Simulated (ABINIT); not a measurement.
# The band structure of Si

Si (space group P6₃/mmc, No. 194), a = 3.831 Å and c = 6.333 Å. These bands were taken from an LDA calculation by ABINIT (a plane-wave cutoff of 327 eV). Dots are the computed points. Zero is the top of the valence band.

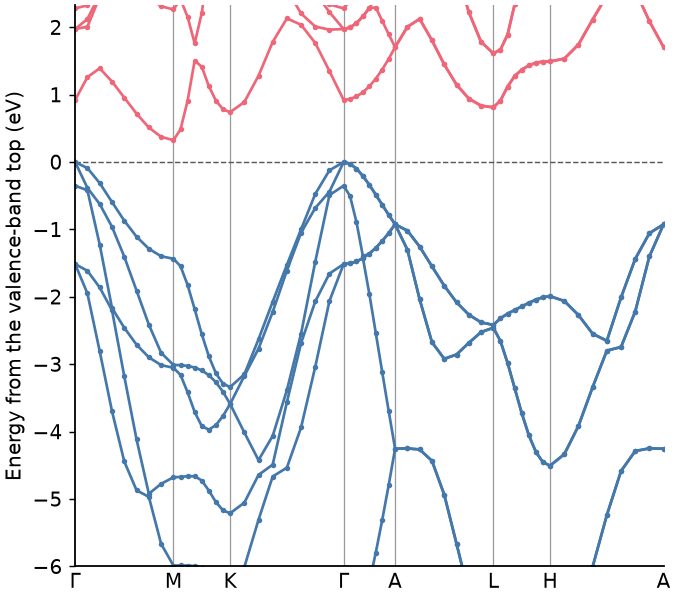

Along this path the valence-band top lies at Γ and the conduction-band bottom at M. The gap between them is 0.33 eV and indirect; the smallest vertical gap is 0.92 eV, at Γ. LDA as a rule gives too small a gap, so the measured one is probably larger. Si normally takes another structure (Fd3̄m).

The underlying crystal structure is not the ambient form of Si, or its cell was measured under non-ambient conditions.

Wall times in the study that this comes from, which may hold more runs than are used here (ABINIT, LDA, Si, 4 atoms, cutoff 12 Ha), all on 4 MPI ranks of Arm Neoverse V1, shared host:

| run | k-mesh | wall time |
| --- | --- | --- |
| SCF | 6×6×4 | 4.2 s |
| bands | – | 5.7 s |

Each time is that of one step. Some steps read the files of earlier runs, which need not all be listed here.
